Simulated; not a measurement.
## Single-point calculation of MoSe$_{2}$

System: MoSe$_{2}$.
Method: RKS r2SCAN-D4/def2-TZVP.

The geometry comes from this level: B3LYP-D4/def2-TZVP. Figures and captions count atoms from 1; the log counts them from 0 in places.

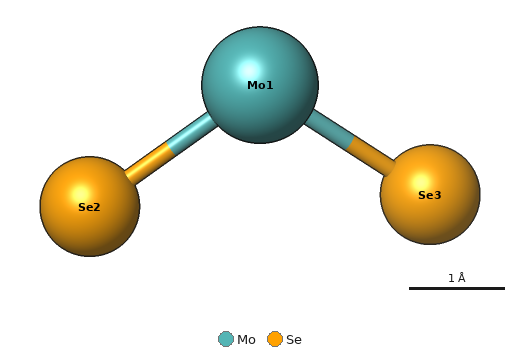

**Figure 1.** The structure as given in the input (ball-and-stick view, seen at a tilt; atoms are numbered from 1 in the order of the input). Sticks mark near contacts. Bond lengths as drawn: Mo–Se 2.23 Å.

Input file:
```yaml
crystal:
  periodic: [false, false, false]
  atoms:
    - {symbol: Mo, position_ang: [-0.132806, -0.665416, 0.550601]}
    - {symbol: Se, position_ang: [1.241461, 1.054688, 0.880655]}
    - {symbol: Se, position_ang: [-1.108665, -0.389262, -1.431256]}
basis:
  gaussian: {orbitals: def2-TZVP, initial_orbitals: start.molden}
hamiltonian: {xc: r2scan, dispersion: d4}
scf: {omitted_lower_state_checks: [starts]}
output: {forces: true, orbitals: {seedname: orbitals}}
```

Launch command:
```bash
dft run in.yaml --threads 4 --pin off --events-out ev --progress --plain --max-ram 3916MiB
```

Log:
```
Functional definition: r2SCAN
  name "r2SCAN"
  cite "Furness, Kaplan, Ning, Perdew & Sun, J. Phys. Chem. Lett. 11, 8208 (2020) doi:10.1021/acs.jpclett.0c02405"
  cite "Furness, Kaplan, Ning, Perdew & Sun, J. Phys. Chem. Lett. 11, 9248 (2020) doi:10.1021/acs.jpclett.0c03077"
  parent r2scan
  parameter k0 = 0.174
  parameter k1 = 0.065
  parameter a1 = 4.9479
  exchange = r2scan_x(k0 = k0, k1 = k1, a1 = a1)
  correlation = r2scan_c
these checks for a lower state are left out or cut short: starts
1082 factors; their error is unknown
mean field evaluation 1: about -132555.9709 eV, gradient 8.8e0 eV
mean field evaluation 2: about -132556.0374 eV, gradient 1.7e-1 eV
mean field evaluation 4: about -132555.9752 eV, gradient 3.7e-2 eV
mean field evaluation 8: about -132555.9752 eV, gradient 2.2e-5 eV
mean field -132555.97517216 eV, -4871.3422379098 hartree, gradient 2.2e-5 eV, S^2 0.000000; 0 other end points of the search recorded, 0 dependent functions left out
the calculation of the forces begins
reference -132555.97518444 eV, -4871.3422383610 hartree; 41, 41 occupied and 95, 95 virtual orbitals, 1082 factors
Total energy: -132555.99796175 eV, -4871.3430754120 hartree
Atom 0 at    -0.132806    -0.665416     0.550601 Å, force     0.042607     0.213483    -0.176646 eV/Å
Atom 1 at     1.241461     1.054688     0.880655 Å, force    -0.168055    -0.196908    -0.056042 eV/Å
Atom 2 at    -1.108665    -0.389262    -1.431256 Å, force     0.125448    -0.016575     0.232688 eV/Å
Dipole moment:    -0.118787    -0.595187     0.492486 e Å
Checks for a lower state left out: starts
```

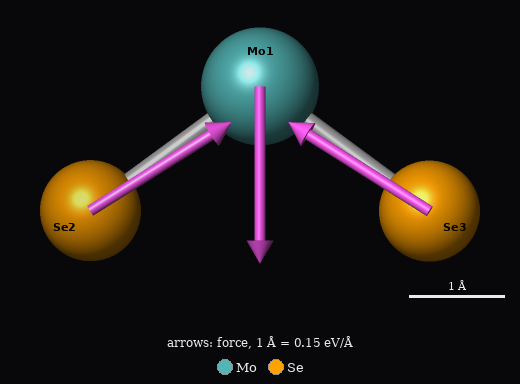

**Figure 2.** Forces on the atoms as pink arrows (ball-and-stick view, seen on its broad side; atoms are numbered from 1 in the order of the input). The largest act on Mo1 (0.28 eV/Å); Se2, Se3 (0.26 eV/Å). The geometry is not a stationary point of this energy.

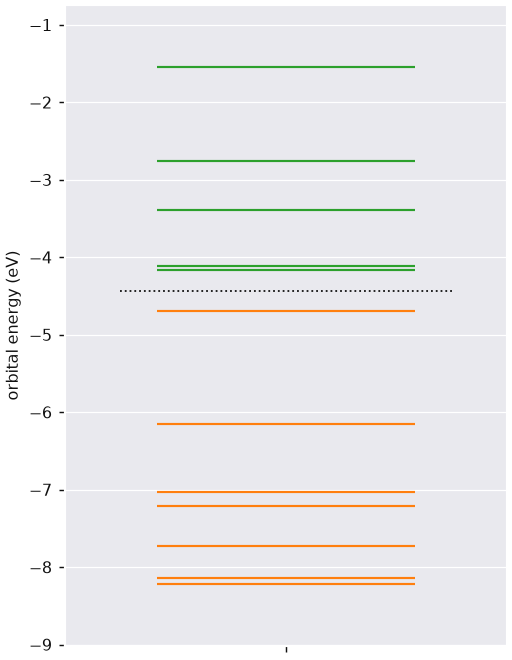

**Figure 3.** Orbital energies near the frontier; the dotted line parts filled from empty levels, and levels within 0.02 eV of each other stand side by side. Highest filled −4.70 eV, lowest empty −4.16 eV, 0.54 eV apart.

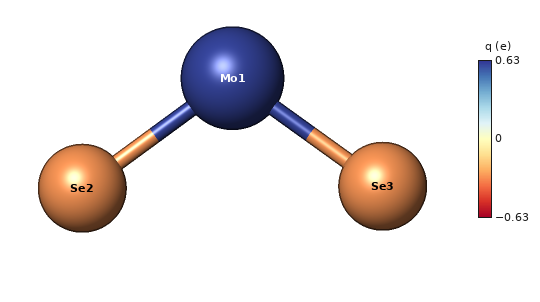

**Figure 4.** Mulliken charges, as the colour of each atom (ball-and-stick view, seen on its broad side; atoms are numbered from 1 in the order of the input; Mulliken charges depend strongly on the basis). By element: Mo +0.60 and Se −0.30 e.

Summary:

| quantity | value |
| --- | --- |
| outcome | converged |
| total energy | −132555.9980 eV |
| mean-field energy | −132555.9752 eV |
| dispersion energy | −0.0228 eV |
| SCF solution under orbital rotations | stable |
| HOMO | −4.70 eV |
| LUMO | −4.16 eV |
| largest force (length of the vector) | 0.280 eV/Å |
| dipole moment | 3.75 D |
| hardware | 4 threads of Arm Neoverse V1, 23 GiB of memory available, shared host |
| wall time | 4.7 s (CPU time 17 s) |
| peak memory | 0.22 GiB |
